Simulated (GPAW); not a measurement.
# Se K ELNES/XANES of NiSe (Sederholmite, P6_3/mmc) from DFT, part 2 of 3

What does one-electron theory with a core hole give for the Se K edge of NiSe (Sederholmite, P6_3/mmc)?

GPAW 26.7.0; X-ray absorption from dipole matrix elements to empty bands, plane-wave PAW LDA.

So far. Step 2 (The field without a hole): The mesh shows no gap, so the system is treated as a metal and the core electron is put at the Fermi level (neutral cell). Step 3 (Spectrum without a core hole, Se atom 1): Main maxima below 30 eV (height): 0.8 eV (1.69), 10.8 eV (1.54), 17.2 eV (0.80) and 26.0 eV (0.84). A K edge sees empty p states; the first features are Se p mixed into the empty d states of the Ni neighbours, and the broad ones above probably into the cations' higher empty bands.

### 5. Spectrum with XCH, Se atom 1

The holes are 6.3 Å apart. In GPAW the data set carries the hole's charge, so charge=0 means a charged cell and charge=-1 a neutral one. The excited electron is kept in the cell, where it fills the lowest empty states and screens the hole. After the field has converged, empty bands are computed with the density fixed and the dipole matrix elements are summed.

Contents of xas.py:

```python
import numpy as np
from ase import Atoms
from ase.parallel import parprint, paropen
from gpaw import GPAW, PW, FermiDirac, Mixer, MixerDif, setup_paths
from gpaw.test import gen
setup_paths.insert(0, '.')
gen('Se', name='fch1s', xcname='LDA', corehole=(1, 0, 1), write_xml=True)
from gpaw.mpi import world
world.barrier()

atoms = Atoms('Se6Ni6',
    cell=[[-5.49195, 3.17077881, 0],
     [-5.49195, -3.17077881, 0],
     [3.6613, 0, 5.3562]],
    scaled_positions=[[0.25, 0.91666667, 0.75],
     [0.58333333, 0.25, 0.75],
     [0.91666667, 0.58333333, 0.75],
     [0.41666667, 0.75, 0.25],
     [0.75, 0.08333333, 0.25],
     [0.08333333, 0.41666667, 0.25],
     [0.16666667, 0.16666667, 0.5],
     [0.5, 0.5, 0.5],
     [0.83333333, 0.83333333, 0.5],
     [0, 0, 0],
     [0.33333333, 0.33333333, 0],
     [0.66666667, 0.66666667, 0]],
    magmoms=[0.0, 0.0, 0.0, 0.0, 0.0, 0.0, 2.0, 2.0, 2.0, 2.0, 2.0, 2.0],
    pbc=True)
atoms.calc = calc = GPAW(legacy_gpaw=True, mode=PW(430, force_complex_dtype=True), xc='LDA', setups={0: 'fch1s'},
    kpts={'size': (3, 3, 3), 'gamma': True}, occupations=FermiDirac(0.1),
    charge=-1, mixer=MixerDif(0.05, 8, 50), maxiter=150,
    convergence={'density': 0.0001, 'eigenstates': 1e-6}, txt='scf.txt')
energy = atoms.get_potential_energy() + calc.get_reference_energy()
ef = calc.get_fermi_level()
out = dict(energy=energy, fermi=ef, forces=atoms.get_forces().tolist(), magmoms=atoms.get_magnetic_moments().tolist())
parprint(f'all-electron energy {energy:.4f} eV, Fermi level {ef:.4f} eV')
ev = np.array([[calc.get_eigenvalues(k, s) for k in range(len(calc.get_ibz_k_points()))] for s in range(calc.get_number_of_spins())])
out['homo'], out['lumo'], out['counts'] = ev[ev < ef].max(), ev[ev > ef].min(), sorted(set((ev < ef).sum((0, 2)).tolist()))
out['filled'] = (ev[:, 0] < ef).sum(1).tolist()

from ase.units import Ha
from gpaw.xas import dipole_matrix_elements
nb = int(calc.get_number_of_electrons() / 2) + 144
top, nb = nb, nb + 8 + nb // 12
nscf = calc.fixed_density(kpts={'size': (4, 4, 4), 'gamma': True}, nbands=nb,
    convergence={'bands': top, 'eigenstates': 5e-3}, maxiter=60, txt='nscf.txt')
cell = atoms.cell.array
ops = [cell.T @ U.T @ np.linalg.inv(cell.T) for U in nscf.wfs.kd.symmetry.op_scc]
E = np.arange(-6, 34, 0.1)
fwhm = np.interp(E, [4, 25], [2.33, 3.5])
Y, X, zero, highest = 0, 0, 1e9, 1e9
for spin in range(nscf.get_number_of_spins()):
    wfs = nscf.wfs
    mine = wfs.bd.get_slice()  # this rank's bands
    A = dipole_matrix_elements(wfs.setups[0])
    eps = np.zeros((wfs.kd.nibzkpts, nb))
    d = np.zeros((3, A.shape[1], wfs.kd.nibzkpts, nb), complex)
    for kpt in wfs.kpt_u:
        if kpt.s == spin and 0 in kpt.P_ani:
            eps[kpt.k, mine] = kpt.eps_n * Ha
            d[:, :, kpt.k, mine] = (kpt.weight * wfs.nspins / 2) ** 0.5 * np.inner(A, kpt.P_ani[0])
    world.sum(eps)
    world.sum(d)
    T = np.einsum('amkn,bmkn->abkn', d, d.conj()).real
    T = sum(np.einsum('ai,ijkn,bj->abkn', R, T, R) for R in ops) / len(ops)
    empty = eps > ef
    zero, highest = min(zero, eps[empty].min()), min(highest, eps[:, top - 1].min())
    lines = [(eps, T, empty)] if spin == 0 else lines + [(eps, T, empty)]
for eps, T, empty in lines:
    f = np.einsum('aakn->akn', T).reshape(3, -1)
    x = eps.ravel() - zero
    w = np.interp(x, E, fwhm) / 2.35482
    g = np.exp(-0.5 * ((E[:, None] - x) / w) ** 2) / (w * (2 * np.pi) ** 0.5)
    Y = Y + (f * empty.ravel()) @ g.T
    X = X + (f * ~empty.ravel()) @ g.T
out.update(E=E.round(2).tolist(), xas=Y.tolist(), xes=X.tolist(), zero=zero, valid=highest - zero, nk=len(eps), nb=nb)
for i in range(0, len(E), 10):
    parprint(f'{E[i]:7.2f}', *(f'{v:10.3e}' for v in Y[:, i]))
import json
with paropen('out.json', 'w') as f:
    json.dump(out, f)
```

Launch:

```sh
$ OMP_NUM_THREADS=1 mpirun -n 4 gpaw python xas.py
```

Numbers of over 12 decimals in the logs are rounded to 6 here.

Output:

```text
Input parameters:
  charge: -1
  convergence: {density: 0.0001,
                eigenstates: 1e-06}
  kpts: {gamma: True,
         size: (3, 3, 3)}
  maxiter: 150
  mixer: {backend: pulay,
          beta: 0.05,
          method: difference,
          nmaxold: 8,
          weight: 50}
  mode: {ecut: 430.0,
         force_complex_dtype: True,
         name: pw}
  occupations: {fixmagmom: False,
                name: fermi-dirac,
                width: 0.1}
  setups: {0: fch1s}

Initialize ...

[... PAW data sets ...]

Reference energy: -631225.434511  # eV

Spin-polarized calculation.
Initial magnetic moment: 12.000000

[... convergence settings ...]
Symmetries present (total): 1
  [... symmetry matrices ...]

27 k-points: 3 x 3 x 3 Monkhorst-Pack grid
14 k-points in the irreducible part of the Brillouin zone
       k-points in crystal coordinates                weights
   0:     0.00000000    0.00000000    0.00000000          1/27
   1:     0.00000000    0.00000000    0.33333333          2/27
   2:     0.00000000    0.33333333   -0.33333333          2/27
   3:     0.00000000    0.33333333    0.00000000          2/27
   4:     0.00000000    0.33333333    0.33333333          2/27
   5:     0.33333333   -0.33333333   -0.33333333          2/27
   6:     0.33333333   -0.33333333    0.00000000          2/27
   7:     0.33333333   -0.33333333    0.33333333          2/27
   8:     0.33333333    0.00000000   -0.33333333          2/27
   9:     0.33333333    0.00000000    0.00000000          2/27
          ...
  13:     0.33333333    0.33333333    0.33333333          2/27

Wave functions: Plane wave expansion
  Cutoff energy: 430.000 eV
  Number of coefficients (min, max): 3761, 3787
  Pulay-stress correction: 0.000000 eV/Ang^3 (de/decut=0.000000)
  Using FFTW library
  Wavefunction extrapolation:
    Improved wavefunction reuse through dual PAW basis

Occupation numbers: Fermi-Dirac:
  width: 0.1000  # eV

Eigensolver
   Davidson(niter=2)

Densities:
  Coarse grid: 32*32*32 grid
  Fine grid: 64*64*64 grid
  Total Charge: 0.000000

Density mixing:
  Method: difference
  Backend: pulay
  Linear mixing parameter: 0.05
  old densities: 8
  Width of damping distribution: 1.1
  Damping of long wavelength oscillations: 50

[... Hamiltonian set-up ...]
Number of atoms: 12
Number of atomic orbitals: 96
Number of bands in calculation: 91
Number of valence electrons: 133
Bands to converge: occupied

... initialized

Initializing position-dependent things.

Density initialized from atomic densities
Creating initial wave functions:
  91 bands from LCAO basis set

              Se       Se

                Se
        Ni        Nie      Ni

            Se       Se
        Ni        Ni       Ni

Atomic positions and initial magnetic moments

Positions:
   0 Se    -3.661300   -2.113853    4.017150    ( 0.0000,  0.0000,  0.0000)
   1 Se    -1.830650    1.056926    4.017150    ( 0.0000,  0.0000,  0.0000)
   2 Se    -5.491950    1.056926    4.017150    ( 0.0000,  0.0000,  0.0000)
   3 Se    -5.491950   -1.056926    1.339050    ( 0.0000,  0.0000,  0.0000)
   4 Se    -3.661300    2.113853    1.339050    ( 0.0000,  0.0000,  0.0000)
   5 Se    -1.830650   -1.056926    1.339050    ( 0.0000,  0.0000,  0.0000)
   6 Ni    -0.000000    0.000000    2.678100    ( 0.0000,  0.0000,  2.0000)
   7 Ni    -3.661300    0.000000    2.678100    ( 0.0000,  0.0000,  2.0000)
   8 Ni    -7.322600   -0.000000    2.678100    ( 0.0000,  0.0000,  2.0000)
   9 Ni     0.000000    0.000000    0.000000    ( 0.0000,  0.0000,  2.0000)
  10 Ni    -3.661300   -0.000000    0.000000    ( 0.0000,  0.0000,  2.0000)
  11 Ni    -7.322600    0.000000    0.000000    ( 0.0000,  0.0000,  2.0000)

Unit cell:
           periodic     x           y           z      points  spacing
  1. axis:    yes   -5.491950    3.170779    0.000000    32     0.1624
[...]
iter:  13  -123.263096c  -6.15c -3.78    -0.0390
iter:  14  -123.262961c  -6.67c -3.78    -0.0389
iter:  15  -123.262931c  -7.19c -4.26c   -0.0389

Converged after 15 iterations.

Dipole moment: (-0.629578, -0.457515, 0.090358) |e|*Ang

Total magnetic moment: (0.000000, 0.000000, -0.038895)
Local magnetic moments:
   0 Se ( 0.000000,  0.000000, -0.020985)
   1 Se ( 0.000000,  0.000000, -0.000181)
   2 Se ( 0.000000,  0.000000, -0.000181)
   3 Se ( 0.000000,  0.000000, -0.000456)
   4 Se ( 0.000000,  0.000000, -0.000456)
   5 Se ( 0.000000,  0.000000, -0.000456)
   6 Ni ( 0.000000,  0.000000, -0.002961)
   7 Ni ( 0.000000,  0.000000, -0.002964)
   8 Ni ( 0.000000,  0.000000, -0.002962)
   9 Ni ( 0.000000,  0.000000, -0.002961)
  10 Ni ( 0.000000,  0.000000, -0.002962)
  11 Ni ( 0.000000,  0.000000, -0.002964)

Energy contributions relative to reference atoms: (reference = -631225.434511)

Kinetic:        +98.545803
Potential:      -80.484070
External:        +0.000000
XC:            -141.366638
Entropy (-ST):   -0.236316
Local:           +0.160131
SIC:             +0.000000
--------------------------
Free energy:   -123.381089
Extrapolated:  -123.262931

Spin contamination: 0.011319 electrons
Showing only first 2 kpts
                      Up                     Down
 Kpt  Band  Eigenvalues  Occupancy  Eigenvalues  Occupancy
  0    64      7.83306    0.99320      7.81358    0.99440
  0    65      8.16175    0.84517      8.15911    0.84858
  0    66      9.15352    0.00027      9.14297    0.00030
  0    67      9.20746    0.00016      9.19467    0.00018

  1    64      7.87544    0.98965      7.85845    0.99125
  1    65      7.99085    0.96789      7.98342    0.97013
  1    66      8.14954    0.86047      8.13317    0.87899
  1    67      8.24662    0.70023      8.24074    0.71243

Fermi level: 8.33146

No gap
No difference between direct/indirect transitions

Forces in eV/Ang:
  0 Se    0.00018    0.00014    0.00000
  1 Se   -0.00001    0.00035   -0.08313
  2 Se   -0.00017    0.00005    0.08313
  3 Se   -0.00021    0.03379    0.00001
  4 Se   -0.02935   -0.01700    0.00003
  5 Se    0.02954   -0.01734   -0.00004
  6 Ni   -0.36138   -0.21007   -0.30004
  7 Ni   -0.00123    0.41804   -0.30003
  8 Ni    0.36261   -0.20796   -0.30004
  9 Ni    0.36137   -0.21007    0.30003
 10 Ni   -0.36262   -0.20797    0.30005
 11 Ni    0.00123    0.41803    0.30002
Scalar-relativistic atomic LDA calculation for Se (Selenium, Z=34)
Core hole in 1s state (1s occupation: 1.0)
600 radial gridpoints.
|------------------------------------------------|
|------------------------------------------------|
[... the atom generator's iteration count ...]

Energy contributions:
-------------------------
Kinetic:    +1992.176532
XC:           -74.936171
Potential:  -3877.301897
-------------------------
Total:      -1960.061536

state      eigenvalue         ekin         rmax
-----------------------------------------------
1s^1.0 :  -473.814066   594.491378        0.029
2s^2.0 :   -62.777713   119.273514        0.162
2p^6.0 :   -56.419235   117.661311        0.128
3s^2.0 :    -8.945456    28.579454        0.490
3p^6.0 :    -6.765340    26.386029        0.482
3d^10.0:    -2.900021    21.587394        0.429
4s^2.0 :    -1.105925     4.504829        1.414
4p^4.0 :    -0.649487     3.202895        1.619
-----------------------------------------------
(units: Bohr and Hartree)

Generating PAW setup
Kinetic energy of the core from tauc = 1992.701230
Cutoffs:
rc(s)=1.600
rc(p)=1.900
rc(d)=1.600
rc(vbar)=1.440
rc(comp)=1.600
rc(nct)=1.900

Kinetic energy of the core states: 1970.355293
Charge: 1.0
Core electrons: 27.0
Valence electrons: 6.0
Pseudo-core charge: 0.688517
Shape function alpha=3.906
Pseudo-electron charge 7.123653
state    eigenvalue         norm
--------------------------------
4s(2) :    -1.105925     1.147115
*s    :    -0.105925
4p(4) :    -0.649487     1.035227
*p    :     0.350513
*d    :     0.000000
--------------------------------

Diagonalizing with gridspacing h=0.050

state   all-electron     PAW
-------------------------------
4s:      -1.105925    -1.106630
4p:      -0.649487    -0.650084
*d:                   -0.134651
*f:                   -0.017877
-------------------------------
all-electron energy -631348.6974 eV, Fermi level 8.3315 eV
  -6.00  1.909e-16  1.910e-16  4.449e-16
  -5.00  6.088e-14  6.089e-14  1.406e-13
  -4.00  7.345e-12  7.346e-12  1.648e-11
  -3.00  3.421e-10  3.421e-10  7.229e-10
  -2.00  6.297e-09  6.298e-09  1.201e-08
  -1.00  4.684e-08  4.685e-08  7.683e-08
  -0.00  1.428e-07  1.428e-07  1.934e-07
[...]
31.00  1.853e-07  1.853e-07  1.533e-07
  32.00  1.948e-07  1.948e-07  1.555e-07
  33.00  2.001e-07  2.001e-07  1.564e-07
```

Elapsed: 2.8 min, on 4 MPI ranks of AMD EPYC 9R14 (Zen 4), shared host; peak memory 0.89 GiB; 11 min of CPU time.

The Se K spectrum, Se atom 1, excited-electron core hole (neutral cell) (energy from the lowest empty level; intensity scaled to a mean of 1 over the first 20 eV; polarised curves are means over the symmetry-equivalent atoms):

```
E (eV)  isotropic  ε ⊥ c  ε ∥ c
  -2.0       0.04   0.03   0.07
  -0.5       0.58   0.50   0.75
   1.0       1.02   0.99   1.08
   2.5       0.47   0.51   0.37
   4.0       0.85   1.00   0.54
   5.5       1.06   1.25   0.68
   7.0       1.33   1.47   1.06
   8.5       1.51   1.55   1.44
  10.0       1.46   1.35   1.67
  11.5       1.26   1.17   1.45
  13.0       0.98   0.92   1.09
  14.5       0.83   0.72   1.04
  16.0       0.79   0.76   0.84
  17.5       0.76   0.79   0.69
  19.0       0.74   0.77   0.69
  20.5       0.77   0.78   0.75
  22.0       0.76   0.75   0.78
  23.5       0.75   0.74   0.76
  25.0       0.79   0.80   0.78
  26.5       0.87   0.86   0.87
  28.0       0.89   0.90   0.86
  29.5       0.90   0.94   0.81
  31.0       0.95   1.01   0.84
```

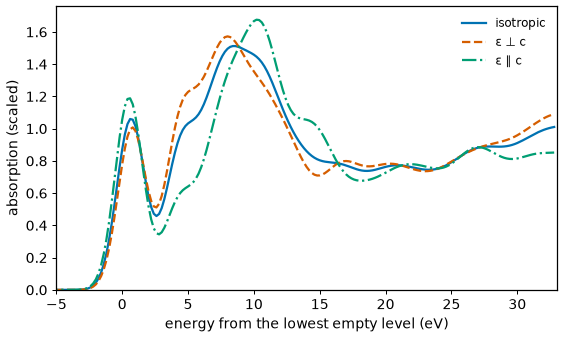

The Se K edge, Se atom 1, excited-electron core hole (neutral cell): main maxima at 0.6 and 8.4 eV.

Main maxima below 30 eV (height): 0.6 eV (1.06) and 8.4 eV (1.51). 

### 6. Supercell without a hole, the energy reference

The cutoff changes for the next run, so it gets a reference energy of its own.

Contents of scf.py:

```python
import numpy as np
from ase import Atoms
from ase.parallel import parprint, paropen
from gpaw import GPAW, PW, FermiDirac, Mixer, MixerDif, setup_paths
from gpaw.test import gen
setup_paths.insert(0, '.')
gen('Se', name='nch1s', xcname='LDA', corehole=(1, 0, 0), write_xml=True)
from gpaw.mpi import world
world.barrier()

atoms = Atoms('Se6Ni6',
    cell=[[-5.49195, 3.17077881, 0],
     [-5.49195, -3.17077881, 0],
     [3.6613, 0, 5.3562]],
    scaled_positions=[[0.25, 0.91666667, 0.75],
     [0.58333333, 0.25, 0.75],
     [0.91666667, 0.58333333, 0.75],
     [0.41666667, 0.75, 0.25],
     [0.75, 0.08333333, 0.25],
     [0.08333333, 0.41666667, 0.25],
     [0.16666667, 0.16666667, 0.5],
     [0.5, 0.5, 0.5],
     [0.83333333, 0.83333333, 0.5],
     [0, 0, 0],
     [0.33333333, 0.33333333, 0],
     [0.66666667, 0.66666667, 0]],
    magmoms=[0.0, 0.0, 0.0, 0.0, 0.0, 0.0, 2.0, 2.0, 2.0, 2.0, 2.0, 2.0],
    pbc=True)
atoms.calc = calc = GPAW(legacy_gpaw=True, mode=PW(600, force_complex_dtype=True), xc='LDA', setups={0: 'nch1s'},
    kpts={'size': (3, 3, 3), 'gamma': True}, occupations=FermiDirac(0.1),
    charge=0, mixer=MixerDif(0.05, 8, 50), maxiter=150,
    convergence={'density': 0.0001, 'eigenstates': 1e-6}, txt='scf.txt')
energy = atoms.get_potential_energy() + calc.get_reference_energy()
ef = calc.get_fermi_level()
out = dict(energy=energy, fermi=ef, forces=atoms.get_forces().tolist(), magmoms=atoms.get_magnetic_moments().tolist())
parprint(f'all-electron energy {energy:.4f} eV, Fermi level {ef:.4f} eV')
ev = np.array([[calc.get_eigenvalues(k, s) for k in range(len(calc.get_ibz_k_points()))] for s in range(calc.get_number_of_spins())])
out['homo'], out['lumo'], out['counts'] = ev[ev < ef].max(), ev[ev > ef].min(), sorted(set((ev < ef).sum((0, 2)).tolist()))
out['filled'] = (ev[:, 0] < ef).sum(1).tolist()
import json
with paropen('out.json', 'w') as f:
    json.dump(out, f)
```

Launch:

```sh
$ OMP_NUM_THREADS=1 mpirun -n 4 gpaw python scf.py
```

Output:

```text
Input parameters:
  convergence: {density: 0.0001,
                eigenstates: 1e-06}
  kpts: {gamma: True,
         size: (3, 3, 3)}
  maxiter: 150
  mixer: {backend: pulay,
          beta: 0.05,
          method: difference,
          nmaxold: 8,
          weight: 50}
  mode: {ecut: 600.0,
         force_complex_dtype: True,
         name: pw}
  occupations: {fixmagmom: False,
                name: fermi-dirac,
[...]
4s(2) :    -0.642093     1.095786
*s    :     0.357907
4p(4) :    -0.244602     1.027373
*p    :     0.755398
*d    :     0.000000
--------------------------------

Diagonalizing with gridspacing h=0.050

state   all-electron     PAW
-------------------------------
4s:      -0.642093    -0.642657
4p:      -0.244602    -0.244988
*d:                    0.040490
*f:                    0.073581
-------------------------------
all-electron energy -643985.2227 eV, Fermi level 8.2258 eV
[key lines of the parts left out:]
Converged after 13 iterations.
Dipole moment: (-0.000000, -0.000000, 0.000000) |e|*Ang
Free energy:    -78.713300
Fermi level: 8.22579
```

Run time: 67 s. Hardware: 4 MPI ranks; peak memory 0.64 GiB.

Reference energy: -643985.223 eV with the cores included.

(Continued in part 3 of 3.)

[Banner, clock and machine lines of the logs are left out without a mark of their own.]

[Logs are printed without paths, hosts, clocks, repeated set-up lines and the standing remarks that a program may print on its own settings, such as how far it seeks lower states.]

[Hosts, paths, dates, database ids (printed as entryN), source tags and the programs' standing remarks are cut or masked in the printed files.]

[Lists of maxima count a maximum above −3 eV only where it reaches 4 % of the highest in the window and stands out from its surroundings by 2 % of it (1.5 % where it reaches 55 %); shoulders and weaker maxima are passed over, and of the rest the first, up to two pre-edge ones and the few strongest are named.]
